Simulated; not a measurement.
**Single-point calculation of GeCl3 (charge −1)**

GeCl3, charge −1, computed with RHF/STO-3G.

The geometry comes from this level: PBE0-D4/def2-SVPD.

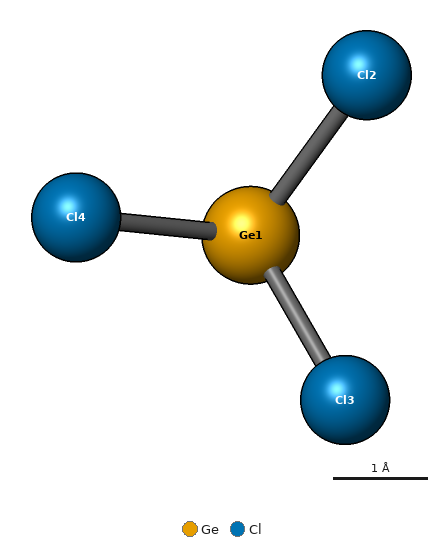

*The structure (ball-and-stick view, seen on its broad side; atoms are numbered from 1 in the order of the input). Sticks mark near contacts.*

**Input**
```yaml
crystal:
  periodic: [false, false, false]
  atoms:
    - {symbol: Ge, position_ang: [-0.024374, -0.023288, 0.864662]}
    - {symbol: Cl, position_ang: [2.026773, -0.024198, -0.231966]}
    - {symbol: Cl, position_ang: [-0.974717, 1.772041, -0.268106]}
    - {symbol: Cl, position_ang: [-1.027692, -1.724554, -0.364590]}
basis:
  gaussian: {orbitals: STO-3G}
total_charge: -1
hamiltonian: {xc: hf}
scf: {omitted_lower_state_checks: [starts]}
output: {orbitals: {seedname: orbitals}}
```

Hardware: 4 threads of Intel Xeon @ 2.50GHz, 180 GiB of memory available, shared host.

Launch command:
```bash
dft run in.yaml --threads 4 --pin off --events-out ev --progress --plain --max-ram 3916MiB
```

**Log**
```
Functional definition: HF
  name "HF"
  cite "Fock, Z. Phys. 61, 126 (1930) doi:10.1007/BF01340294"
  parent pbe
  exchange = exact_x
  correlation = 0
these checks for a lower state are left out or cut short: starts
464 factors; integrals over basis functions are off by at most 7.4e-6 eV
mean field evaluation 1: about -92942.4189 eV, gradient 1.4e1 eV
mean field evaluation 2: about -92942.4495 eV, gradient 1.4e1 eV
mean field evaluation 4: about -92944.0125 eV, gradient 7.6e-1 eV
mean field evaluation 8: about -92944.0183 eV, gradient 2.1e-5 eV
mean field -92944.01832244 eV, -3415.6296736313 hartree, gradient 2.6e-5 eV, S^2 0.000000; 0 other end points of the search recorded, 0 dependent functions left out
reference -92944.01832244 eV, -3415.6296736313 hartree; 42, 42 occupied and 3, 3 virtual orbitals, 464 factors
Total energy: -92944.01832244 eV, -3415.6296736313 hartree
Checks for a lower state left out: starts
```

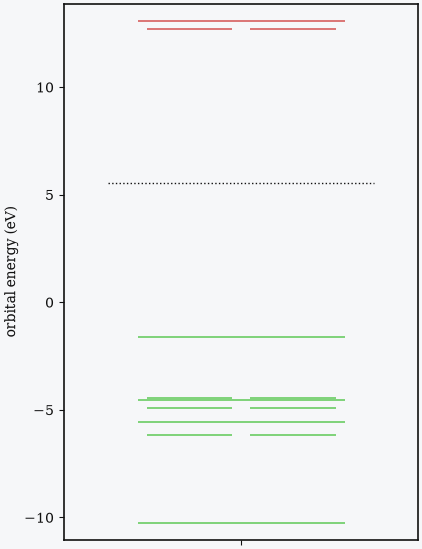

*Orbital energies near the frontier; the dotted line parts filled from empty levels, and levels within 0.02 eV of each other stand side by side.*

Highest filled −1.61 eV, lowest empty 12.68 eV, 14.29 eV apart.

**Summary**

| quantity | value |
| --- | --- |
| outcome | converged |
| total energy | −92944.0183 eV |
| SCF solution under orbital rotations | stable |
| HOMO | −1.61 eV |
| LUMO | 12.68 eV |
| wall time | 0.51 s (CPU time 0.94 s) |
| peak memory | 0.12 GiB |
